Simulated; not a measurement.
# The vacancy V_Be (site 1) in Be3N2 (P6_3/mmc) at charge −1

One charge state (−1) of a vacancy in Be3N2 (P6_3/mmc), run in a cell of 120 host atoms with 1 Be taken out.

Main program and level: unnamed code; plane-wave PAW DFT, PBEsol; relaxation and single points of a defect supercell at fixed charge in a uniform background.

**1. Starting point**

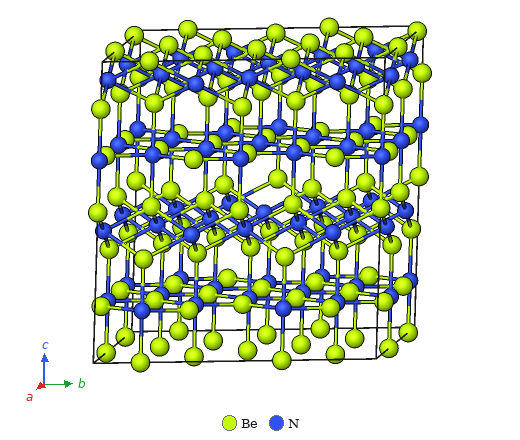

The cell as given, slightly off an axis (beryllium green, nitrogen blue). Some periodic images of atoms are drawn too.

The cell holds 119 atoms: 71 Be and 48 N. Cell: a = 9.829 Å, b = 9.829 Å, c = 9.710 Å, α = 90.0°, β = 90.0°, γ = 120.0°. It derives from Be3N2 (space group P6_3/mmc). Nearest the centre at fractional (0.500, 0.667, 0.578): N117 at 1.67 Å, N111 at 1.81 Å, N54 at 1.81 Å, N112 at 1.81 Å, Be100 at 2.23 Å, Be42 at 2.23 Å, Be99 at 2.23 Å, Be105 at 2.34 Å. The cell carries charge −1.

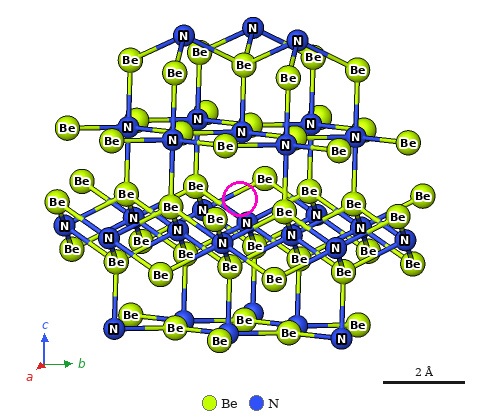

The atoms within 5 Å of the centre. A ring marks the centre wherever it is empty.

The host's dielectric constants go in as inputs: (4.54, 4.54, 5.47) for the electrons alone, (11.71, 11.71, 32.82) with the ions, from a response run on this crystal (DFPT, PBEsol) at that run's own cell.

The cell's shortest repeat is 9.7 Å.

The total moment is held at 1 μB.

**2. Geometry, PBEsol**

Random displacements of about 0.05 Å break the site symmetry at the start, so that the relaxation can reach a distorted minimum if there is one. Forces are taken at one point at (¼, ¼, ¼). The cell holds 1 electron more than the neutral one, with a uniform background that keeps it neutral on the whole. The electron count is odd, so at least one spin is unpaired; this run locks the moment at 1 μB.

The input, qm1_M1.relax/input.yaml:

```yaml
crystal:
  lattice:
    - [4.25594168, 2.45716908, 0.0]
    - [-4.25594168, 2.45716908, 0.0]
    - [0.0, 0.0, 9.71005664]
  atoms:
    - { symbol: Be, position: [0.0, 0.66666667, 0.07824696] }
    - { symbol: Be, position: [0.33333333, 0.33333333, 0.07824696] }
    - { symbol: Be, position: [0.66666667, 0.0, 0.07824696] }
    - { symbol: Be, position: [0.0, 0.33333333, 0.57824696] }
    - { symbol: Be, position: [0.33333333, 0.0, 0.57824696] }
    - { symbol: Be, position: [0.66666667, 0.66666667, 0.57824696] }
    - { symbol: Be, position: [0.0, 0.33333333, 0.92175304] }
    - { symbol: Be, position: [0.33333333, 0.0, 0.92175304] }
    - { symbol: Be, position: [0.66666667, 0.66666667, 0.92175304] }
    - { symbol: Be, position: [0.0, 0.66666667, 0.42175304] }
    - { symbol: Be, position: [0.33333333, 0.33333333, 0.42175304] }
    - { symbol: Be, position: [0.66666667, 0.0, 0.42175304] }
    - { symbol: Be, position: [0.0, 0.0, 0.25] }
    - { symbol: Be, position: [0.33333333, 0.66666667, 0.25] }
    - { symbol: Be, position: [0.66666667, 0.33333333, 0.25] }
    - { symbol: Be, position: [0.0, 0.0, 0.75] }
    - { symbol: Be, position: [0.33333333, 0.66666667, 0.75] }
    - { symbol: Be, position: [0.66666667, 0.33333333, 0.75] }
    - { symbol: "N", position: [0.0, 0.0, 0.0] }
    - { symbol: "N", position: [0.33333333, 0.66666667, 0.0] }
    - { symbol: "N", position: [0.66666667, 0.33333333, 0.0] }
    - { symbol: "N", position: [0.0, 0.0, 0.5] }
    - { symbol: "N", position: [0.33333333, 0.66666667, 0.5] }
    - { symbol: "N", position: [0.66666667, 0.33333333, 0.5] }
    - { symbol: "N", position: [0.0, 0.66666667, 0.25] }
    - { symbol: "N", position: [0.33333333, 0.33333333, 0.25] }
    - { symbol: "N", position: [0.66666667, 0.0, 0.25] }
    - { symbol: "N", position: [0.0, 0.33333333, 0.75] }
    - { symbol: "N", position: [0.33333333, 0.0, 0.75] }
    - { symbol: "N", position: [0.66666667, 0.66666667, 0.75] }
  supercell: [2, 2, 1]
  defects: [{ vacancy: 93 }]
total_charge: -1
basis:
  ecutwfc: 420
  xc_grid: 2
hamiltonian:
  xc: pbesol
kpoints:
  mp_grid: { grid: [1, 1, 1], shift: [0.25, 0.25, 0.25] }
magnetization:
  spin_polarized: true
  initial_magnetization: 1
  spin_locking: { lock_magnetization: hard }
scf:
  occupations: { method: fixed }
  max_iter: 60
output:
  forces: true
  charged_corrections:
    epsilon: [4.54, 4.54, 5.47]
    static_epsilon: [11.71, 11.71, 32.82]
relax:
  f_tol: 0.02
  max_steps: 80
  random_displacement: { amplitude: 0.05, seed: 6051 }
checkpoint:
  write: "../qm1_M1.relax.run"
  compress: false
  write_wavefunctions: true
  write_every: 100000
```

Launch:

```
dft run input.yaml --threads 4 --pin off --max-ram 7536MiB --backend cpu --events-out ev --progress --plain --runs-dir out
```

Numbers of over 12 decimals in the logs are rounded to 6 here.

The program printed:

```text
[... repeated set-up lines and file paths are left out, and long positions are rounded to six places ...]
Engine: dft, aarch64-unknown-linux-gnu
Pseudopotentials: kind: paw
Pseudopotential: Be, paw, valence charge 2, recommended cutoff 420 eV (normal), Be.paw
Pseudopotential: N, paw, valence charge 5, recommended cutoff 420 eV (normal), N.paw
Functional definition: PBEsol
  exchange = pbesol_x
  correlation = pbesol_c
Crystal: 119 atoms, lattice volume = 812.349 Å³
Basis set: ecut = 420 eV, 15933 PW (Γ), exchange–correlation on 144×144×144 points (8 copies of the dense FFT grid, shifted against one another)
Bands: 311, of which v1, the nominal top of the filled ones, is band 192 counted from 1 (191 counted from 0)
Symmetry: 1 space group operations
k-points: 1
Non-local potential: Be, projectors of the file, l = 0: 2, l = 1: 2, l = 2: 1
Non-local potential: N, projectors of the file, l = 0: 2, l = 1: 2, l = 2: 1
PAW form: soft (Blöchl's): semilocal exchange-correlation on the pseudo side does not see the compensation charge
PAW frozen core: Be, regenerated for the run's functional, and the local potential with it (the file was generated under x = pbe(κ = 0.804, μ = 0.219515), c = pbe(β = 0.066725))
PAW frozen core: N, regenerated for the run's functional, and the local potential with it (the file was generated under x = pbe(κ = 0.804, μ = 0.219515), c = pbe(β = 0.066725))
PAW one-centre angular grid: Be, 110 points (default); XC on 64 Gauss nodes
PAW one-centre angular grid: N, 110 points (default); XC on 64 Gauss nodes
Initial density: superposition of atomic densities (chi_scale 0.1, normalization cell, long waves kept (reshape's long-wave potential 0.13 eV rms))
Starting moments: Σ|m| = 1 μB on 119 of 119 sites
Initial wavefunctions: pseudopotential atomic-orbital guess
Functional: x = pbesol(κ = 0.804, μ = 0.123457), c = pbesol(β = 0.046)
SCF iter   1: F=—  HF=-24738.807448 eV  |F-HF|=—  |Δ(HF+E_count)|=         —  Δρ=5.87e-2 (↑5.83e-2 ↓5.87e-2)  dr2=1.28e2  dr2_m=2.75e-1  M=1.000 μB ∫|m|=1.002 μB  β_m=0.30  ethr=3.10e-3  ⟨swp⟩=6.0  Hψ=2586  notcnv=0  defer=232
preconditioner: auto → Resta (q_TF=auto, 2.407 Å⁻¹)  ε∞=3.4  [insulator: Δε(μ)=0.258 eV  Ē_g=16.315 eV  n_scr=198 (ndim 8)  ℏωp=25.5 eV  f_vac=0.000  ε∞_Penn≈3.4]
spin=Collinear: Resta preconditioning applied to the charge; magnetization (m = ρ↑ − ρ↓) channel mixes plain (no charge-response kernel on spin).
SCF iter   2: F=—  HF=-24709.623208 eV  |F-HF|=—  |Δ(HF+E_count)|=    2.92e1  Δρ=3.19e-2 (↑3.07e-2 ↓3.19e-2)  dr2=3.59e1  dr2_m=2.15e-1  M=1.000 μB ∫|m|=1.021 μB  β_m=0.44  ethr=3.10e-3  ⟨swp⟩=2.0  Hψ=1026  notcnv=0  defer=230
SCF iter   3: F=—  HF=-24701.533387 eV  |F-HF|=—  |Δ(HF+E_count)|=    8.09e0  Δρ=2.15e-2 (↑1.40e-2 ↓2.15e-2)  dr2=9.84e0  dr2_m=3.22e-1  M=1.000 μB ∫|m|=1.073 μB  β_m=0.44  ethr=3.10e-3  ⟨swp⟩=3.0  Hψ=800  notcnv=0  defer=232
SCF iter   4: F=—  HF=-24700.098216 eV  |F-HF|=—  |Δ(HF+E_count)|=    1.44e0  Δρ=9.13e-3 (↑8.54e-3 ↓9.13e-3)  dr2=1.61e0  dr2_m=1.85e-2  M=1.000 μB ∫|m|=1.046 μB  β_m=0.58  ethr=2.57e-3  ⟨swp⟩=2.0  Hψ=928  notcnv=0  defer=231
SCF iter   5: F=—  HF=-24699.924954 eV  |F-HF|=—  |Δ(HF+E_count)|=   1.73e-1  Δρ=3.01e-3 (↑1.77e-3 ↓3.01e-3)  dr2=1.78e-1  dr2_m=8.64e-3  M=1.000 μB ∫|m|=1.077 μB  β_m=0.56  ethr=4.19e-4  ⟨swp⟩=2.0  Hψ=664  notcnv=0  defer=234
SCF iter   6: F=—  HF=-24699.907769 eV  |F-HF|=—  |Δ(HF+E_count)|=   1.72e-2  Δρ=1.91e-3 (↑7.43e-4 ↓1.91e-3)  dr2=3.38e-2  dr2_m=6.94e-3  M=1.000 μB ∫|m|=1.083 μB  β_m=0.73  ethr=4.66e-5  ⟨swp⟩=2.0  Hψ=695  notcnv=0  defer=235
SCF iter   7: F=—  HF=-24699.914587 eV  |F-HF|=—  |Δ(HF+E_count)|=   6.82e-3  Δρ=2.06e-3 (↑3.52e-4 ↓2.06e-3)  dr2=5.36e-2  dr2_m=7.14e-3  M=1.000 μB ∫|m|=1.091 μB  β_m=0.59  ethr=8.84e-6  ⟨swp⟩=3.0  Hψ=698  notcnv=0  defer=235
SCF iter   8: F=—  HF=-24699.912017 eV  |F-HF|=—  |Δ(HF+E_count)|=   2.57e-3  Δρ=5.24e-4 (↑1.64e-4 ↓5.24e-4)  dr2=3.76e-3  dr2_m=4.09e-4  M=1.000 μB ∫|m|=1.091 μB  β_m=0.62  ethr=8.84e-6  ⟨swp⟩=2.0  Hψ=549  notcnv=0  defer=235
SCF iter   9: F=—  HF=-24699.911812 eV  |F-HF|=—  |Δ(HF+E_count)|=   2.04e-4  Δρ=2.23e-4 (↑7.16e-5 ↓2.23e-4)  dr2=6.72e-4  dr2_m=6.89e-5  M=1.000 μB ∫|m|=1.092 μB  β_m=0.59  ethr=9.81e-7  ⟨swp⟩=2.0  Hψ=770  notcnv=0  defer=234
SCF iter  10: F=—  HF=-24699.911780 eV  |F-HF|=—  |Δ(HF+E_count)|=   3.24e-5  Δρ=5.21e-5 (↑2.52e-5 ↓5.21e-5)  dr2=4.03e-5  dr2_m=3.39e-6  M=1.000 μB ∫|m|=1.092 μB  β_m=0.64  ethr=1.75e-7  ⟨swp⟩=2.0  Hψ=687  notcnv=0  defer=234
SCF iter  11: F=—  HF=-24699.911780 eV  |F-HF|=—  |Δ(HF+E_count)|=   5.21e-8  Δρ=7.06e-5 (↑1.39e-5 ↓7.06e-5)  dr2=6.03e-5  dr2_m=9.77e-6  M=1.000 μB ∫|m|=1.093 μB  β_m=0.64  ethr=2.61e-9  ⟨swp⟩=4.0  Hψ=1359  notcnv=0
SCF iter  12: F=—  HF=-24699.911780 eV  |F-HF|=—  |Δ(HF+E_count)|=   1.12e-7  Δρ=8.89e-5 (↑9.55e-6 ↓8.89e-5)  dr2=1.04e-4  dr2_m=1.35e-5  M=1.000 μB ∫|m|=1.093 μB  β_m=0.46  ethr=1.05e-8  ⟨swp⟩=2.0  Hψ=691  notcnv=0  defer=234
SCF iter  13: F=—  HF=-24699.911778 eV  |F-HF|=—  |Δ(HF+E_count)|=   2.17e-6  Δρ=6.02e-6 (↑4.34e-6 ↓6.02e-6)  dr2=5.69e-7  dr2_m=8.34e-8  M=1.000 μB ∫|m|=1.093 μB  β_m=0.45  ethr=2.61e-9  ⟨swp⟩=2.0  Hψ=1319  notcnv=0
SCF iter  14: F=-24699.911778 eV  HF=-24699.911778 eV  |F-HF|=6.68e-8  |Δ(HF+E_count)|=   3.17e-8  Δρ=3.98e-6 (↑2.18e-6 ↓3.98e-6)  dr2=1.42e-7  dr2_m=4.98e-8  M=1.000 μB ∫|m|=1.093 μB  ethr=1.49e-10  ⟨swp⟩=2.0  Hψ=926  notcnv=0
SCF 1 converged in 14 iterations: F = -24699.911778 eV  dr2 = 1.42e-7
  greatest PAW one-centre occupation: 0.800 electrons in one spin orbital (limit 2), on the N atom at site 116 (counted from 0), in its partial waves of l = 0
relax step   1: F+E_penalty+E_count = -24699.91177790 eV  Δ(F+E_penalty+E_count) = +0.000e0 eV  max|allowed force component| = 2.516e0 eV/Å  Δτ_max = 0.0000 Å  (14 SCF iters, dr2 threshold 1.00e-5 eV, accepted)
[... the SCF cycles and remarks between the steps are left out from here to the last step ...]
relax step   2: F+E_penalty+E_count = -24702.42212543 eV  Δ(F+E_penalty+E_count) = -2.510e0 eV  max|allowed force component| = 1.055e0 eV/Å  Δτ_max = 0.1180 Å  (9 SCF iters, dr2 threshold 1.00e-4 eV, accepted)
relax step   3: F+E_penalty+E_count = -24703.58015346 eV  Δ(F+E_penalty+E_count) = -1.158e0 eV  max|allowed force component| = 4.639e-1 eV/Å  Δτ_max = 0.2000 Å  (8 SCF iters, dr2 threshold 6.96e-5 eV, accepted)
relax step   4: F+E_penalty+E_count = -24703.67552684 eV  Δ(F+E_penalty+E_count) = -9.537e-2 eV  max|allowed force component| = 4.963e-1 eV/Å  Δτ_max = 0.2000 Å  (8 SCF iters, dr2 threshold 3.79e-5 eV, accepted)
relax step   5: F+E_penalty+E_count = -24703.72721013 eV  Δ(F+E_penalty+E_count) = -5.168e-2 eV  max|allowed force component| = 3.488e-1 eV/Å  Δτ_max = 0.1226 Å  (6 SCF iters, dr2 threshold 4.76e-5 eV, accepted)
relax step   6: F+E_penalty+E_count = -24703.74917281 eV  Δ(F+E_penalty+E_count) = -2.196e-2 eV  max|allowed force component| = 3.311e-1 eV/Å  Δτ_max = 0.0441 Å  (6 SCF iters, dr2 threshold 6.01e-5 eV, accepted)
relax step   7: F+E_penalty+E_count = -24703.74828799 eV  Δ(F+E_penalty+E_count) = +8.848e-4 eV  max|allowed force component| = 3.442e-1 eV/Å  Δτ_max = 0.0463 Å  (6 SCF iters, dr2 threshold 5.42e-5 eV, rejected (line search))
relax step   8: F+E_penalty+E_count = -24703.75700724 eV  Δ(F+E_penalty+E_count) = -7.834e-3 eV  max|allowed force component| = 9.657e-2 eV/Å  Δτ_max = 0.0232 Å  (8 SCF iters, accepted)
relax step   9: F+E_penalty+E_count = -24703.75858463 eV  Δ(F+E_penalty+E_count) = -1.577e-3 eV  max|allowed force component| = 2.714e-2 eV/Å  Δτ_max = 0.0079 Å  (6 SCF iters, dr2 threshold 7.93e-7 eV, accepted)
SCF iter   1: F=—  HF=-24703.758921 eV  |F-HF|=—  |Δ(HF+E_count)|=         —  Δρ=1.26e-4 (↑6.19e-5 ↓1.26e-4)  dr2=3.62e-4  dr2_m=1.94e-5  M=1.000 μB ∫|m|=1.111 μB  β_m=0.30  ethr=4.31e-7  ⟨swp⟩=4.0  Hψ=1153  notcnv=0  defer=235
SCF iter   2: F=—  HF=-24703.758874 eV  |F-HF|=—  |Δ(HF+E_count)|=   4.68e-5  Δρ=4.30e-5 (↑4.01e-5 ↓4.30e-5)  dr2=5.77e-5  dr2_m=1.20e-6  M=1.000 μB ∫|m|=1.111 μB  β_m=0.35  ethr=9.44e-8  ⟨swp⟩=2.0  Hψ=927  notcnv=0  defer=228
SCF iter   3: F=—  HF=-24703.758781 eV  |F-HF|=—  |Δ(HF+E_count)|=   9.27e-5  Δρ=2.65e-5 (↑2.25e-5 ↓2.65e-5)  dr2=1.80e-5  dr2_m=7.16e-7  M=1.000 μB ∫|m|=1.111 μB  β_m=0.49  ethr=1.51e-8  ⟨swp⟩=2.5  Hψ=683  notcnv=0  defer=228
SCF iter   4: F=—  HF=-24703.758776 eV  |F-HF|=—  |Δ(HF+E_count)|=   5.06e-6  Δρ=4.90e-6 (↑4.86e-6 ↓4.90e-6)  dr2=5.22e-7  dr2_m=2.62e-8  M=1.000 μB ∫|m|=1.111 μB  β_m=0.55  ethr=4.71e-9  ⟨swp⟩=2.0  Hψ=683  notcnv=0  defer=228
iter 5 did not close the SCF: its close was put off for a magnetic moment that had not settled (scf_convergence_deferred on its scf_iter line)
SCF iter   5: F=-24703.758776 eV  HF=-24703.758776 eV  |F-HF|=2.92e-8  |Δ(HF+E_count)|=   8.50e-8  Δρ=1.79e-6 (↑1.72e-6 ↓1.79e-6)  dr2=7.71e-8  dr2_m=3.78e-9  M=1.000 μB ∫|m|=1.111 μB  β_m=0.69  ethr=2.61e-11  ⟨swp⟩=3.0  Hψ=1396  notcnv=0
SCF iter   6: F=-24703.758776 eV  HF=-24703.758776 eV  |F-HF|=1.15e-9  |Δ(HF+E_count)|=   9.16e-9  Δρ=3.99e-7 (↑3.40e-7 ↓3.99e-7)  dr2=2.97e-9  dr2_m=1.38e-10  M=1.000 μB ∫|m|=1.111 μB  ethr=2.01e-11  ⟨swp⟩=1.0  Hψ=1313  notcnv=0
SCF 10 converged in 6 iterations: F = -24703.758776 eV  dr2 = 2.97e-9
relax step  10: F+E_penalty+E_count = -24703.75877606 eV  Δ(F+E_penalty+E_count) = -1.914e-4 eV  max|allowed force component| = 9.266e-3 eV/Å  Δτ_max = 0.0020 Å  (6 SCF iters, accepted)
NSCF: frozen V_eff on 1 k-points
the band table was solved once a step of the walk had ended and its energy, with any forces and stress, was formed, with the checks that follow a solve (3313 applications of the Hamiltonian). They found nothing against the state; [...]
SCF converged after 6 iterations
Stability checked in part: among states of this total moment the steps that led to this state did not find it unstable. No probe was made; neither looks for a lower state of another moment (fixed_total_moment; see scf.lower_state_search)
Magnetization: 1.0000 μB (192.0000 up, 191.0000 down)
Absolute magnetization: 1.1123 μB (∫|ρ↑−ρ↓|, with the PAW one-centre terms)
Spin contamination: 0.0008 ħ² per cell (⟨S²⟩ above its minimum at these occupations)
Per-site moments (μB) at R_I (Å): [(1.2705725832482384e-6, 0.689252), (1.9795384833496863e-6, 0.689278), (-3.449158839229416e-5, 0.689164), [... 116 left out ...]
Free energy (F): -24703.758776 eV
Harris-Foulkes:  -24703.758776 eV  (|F-HF|=1.15e-9)
Internal energy: -24703.758776 eV  (E = F + TS)
E sigma→0 (E₀):  -24703.758776 eV
Fermi energy:    7.635726 (↑ 7.635726, ↓ 7.472292) eV
--- Per-component energies (eV) ---
  E_band       = 640.988082
  E_kinetic    = 7953.964675
  E_local      = -9766.660238  (includes V_loc(G=0)·N_el)
  E_nonlocal   = 2517.886451
  E_hartree    = 3098.546933
  E_xc         = -4322.484811
  E_vxc        = -5221.250982  (∫ρ·V_xc dr)
  E_paw        = -9963.521876  (= ΣΔE_a)
  E_vpaw       = -1040.049670  (= ΣTr[D̂ρ^β])
  E_aug_tail   = 0.004643  (compensation charges beyond the density's cutoff)
  E_ewald      = -14223.520022
  E_core_change = 2.025468  (= ΣΔE_core)
  E_smearing   = -0.000000  (= −TS)
  E_closure    = 0.000000  (closes the sum)
  E_deformation_potential = -18.516687  (in the stress; not in F)
  Σ components = -24703.758776   (vs F -24703.758776, Δ=0.00e0)
--- Forces (eV/Å), atoms counted from 1 ---
  atom   1  Be    -0.00207412    -0.00024498     0.00141881
  atom   2  Be     0.00150000     0.00044933     0.00136884
  [... 39 atoms left out ...]
  atom  42  Be    -0.00103961    -0.00103300     0.00159509
  [... 5 atoms left out ...]
  atom  48  Be     0.00497632     0.00356485    -0.00295549
  [... 5 atoms left out ...]
  atom  54  N     -0.00092699    -0.00016996     0.00054586
  [... 44 atoms left out ...]
  atom  99  Be    -0.00237127     0.00077465    -0.00003909
  atom 100  Be     0.00058031     0.00077864    -0.00052757
  [... 4 atoms left out ...]
  atom 105  Be     0.00062072     0.00247733    -0.00071816
  atom 106  Be     0.00126355     0.00287872     0.00926587
  [... 4 atoms left out ...]
  atom 111  N      0.00129206     0.00056578    -0.00145044
  atom 112  N      0.00060076    -0.00009062    -0.00408346
  [... 4 atoms left out ...]
  atom 117  N     -0.00708008     0.00185901     0.00192535
  [... 2 atoms left out ...]
  max |Σ_I F_I| component: 6.56e-6 eV/Å
--- Charged-cell corrections in eV (Makov–Payne, q = -1.000 e, ε = [11.710, 11.710, 32.820]) ---
  F (periodic)     = -24703.758776  (uncorrected; the corrections below are reported, never added to it)
  E_corr1          = +0.124288  (monopole, q²α_M/2ε̄L, of the cell on which ε is isotropic)
  F Makov-Payne    = -24703.634488  (F + E_corr1; no measured alignment; for a localised charge, not one spread in a band: unchecked)
  no potential alignment in this run, which stands beside a crystal: run the host's input off dft write-host-input, and read the two finished runs by dft place-levels (neither reads a slab, a wire or a sheet, whose cell leaves a vacuum)
--- Band table (eV) ---
  k-point 0 ↑: bands = ["-8.3167", "-8.0722", "-8.0073", "-7.9229", [... 303 left out ...] "19.4026", "19.4230", "19.4869", "19.4932"]
  k-point 0 ↓: bands = ["-8.3042", "-8.0584", "-7.9952", "-7.9095", [... 303 left out ...] "19.4089", "19.4292", "19.4949", "19.5029"]
--- Relaxed structure (10 steps of the walk, 9 accepted, 0 SCFs on fresh bases) ---
  F+E_penalty+E_count = -24703.75877606 eV   max|allowed force component| = 9.266e-3 eV/Å
  atoms:
    - { symbol: Be, position: [0.005908, 0.336418, 0.077433] }
    - { symbol: Be, position: [0.169524, 0.172038, 0.077402] }
    [... 39 atoms left out ...]
    - { symbol: Be, position: [0.348334, 0.514828, 0.433151] }
    [... 5 atoms left out ...]
    - { symbol: Be, position: [0.340223, 0.662253, 0.711342] }
    [... 5 atoms left out ...]
    - { symbol: N, position: [0.323146, 0.666022, 0.505022] }
    [... 44 atoms left out ...]
    - { symbol: Be, position: [0.500176, 0.816860, 0.433366] }
    - { symbol: Be, position: [0.650698, 0.666670, 0.433465] }
    [... 4 atoms left out ...]
    - { symbol: Be, position: [0.495794, 0.506610, 0.711540] }
    - { symbol: Be, position: [0.658131, 0.824581, 0.715111] }
    [... 4 atoms left out ...]
    - { symbol: N, position: [0.499576, 0.489529, 0.504868] }
    - { symbol: N, position: [0.677452, 0.843889, 0.503587] }
    [... 4 atoms left out ...]
    - { symbol: N, position: [0.502759, 0.669110, 0.761171] }
    [... 2 atoms left out ...]
```

It took 5.5 min on 4 threads of Arm Neoverse V1, shared host; peak memory 2.9 GiB.

(Part 1 of 2 ends here.)

[Logs are printed without paths, hosts, clocks, repeated set-up lines and the standing remarks that a program may print on its own settings, such as how far it seeks lower states.]

[Hosts, paths, dates, database ids (printed as entryN), source tags and the programs' standing remarks are cut or masked in the printed files.]

[A defect's name tells the site on which it was built; relaxed atoms can leave that site.]

[For some hosts the program warned that the k-mesh of the response run may be too coarse for force constants and the static dielectric constant; such warnings are not shown here.]
